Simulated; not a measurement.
# Sb on the Ga site in GaN: how the atoms around it move

Sb on the Ga site in GaN, a crystal with space group P6₃mc: charge state −1, in a supercell of 72 atoms whose total spin moment was set to 1 μB. The atoms were relaxed with r²SCAN.

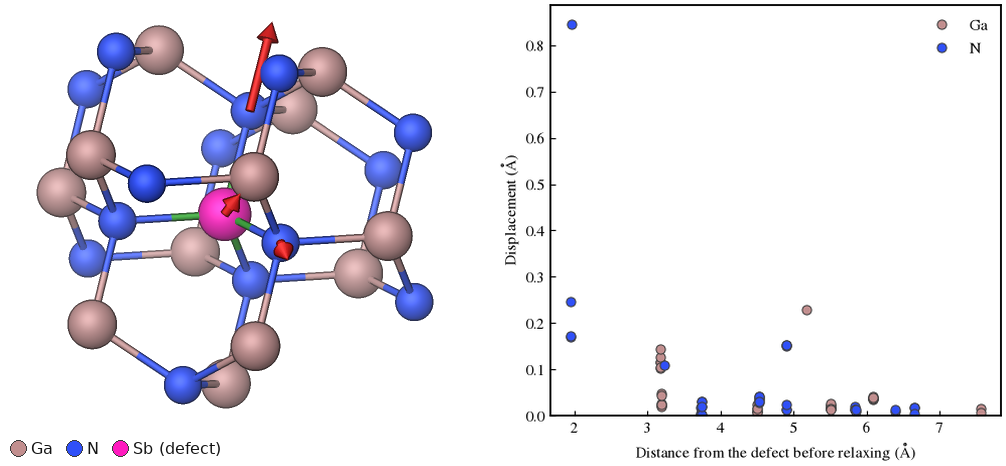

Left: the surroundings of the defect before relaxing, with arrows 2 times as long as the displacements. Right: how far each other atom moves.

The nearest neighbours of the Sb atom are four N. Their distance from it grows from 1.95 to 2.29 Å on average. They don't all do so alike: afterwards they lie between 2.11 and 2.61 Å away. Sb itself leaves the site's centre by 0.25 Å. The largest displacement of another atom is 0.85 Å; beyond 4.8 Å, half the shortest distance between a defect and its periodic image, no atom moves by more than 0.23 Å.

Run time: 20 min on 4 threads of Arm Neoverse V1, shared host (relaxation of atoms, r2SCAN, spin-polarised, Ga35SbN36, 72 atoms, charge -1, k-mesh 1×1×1, cutoff 500 eV).
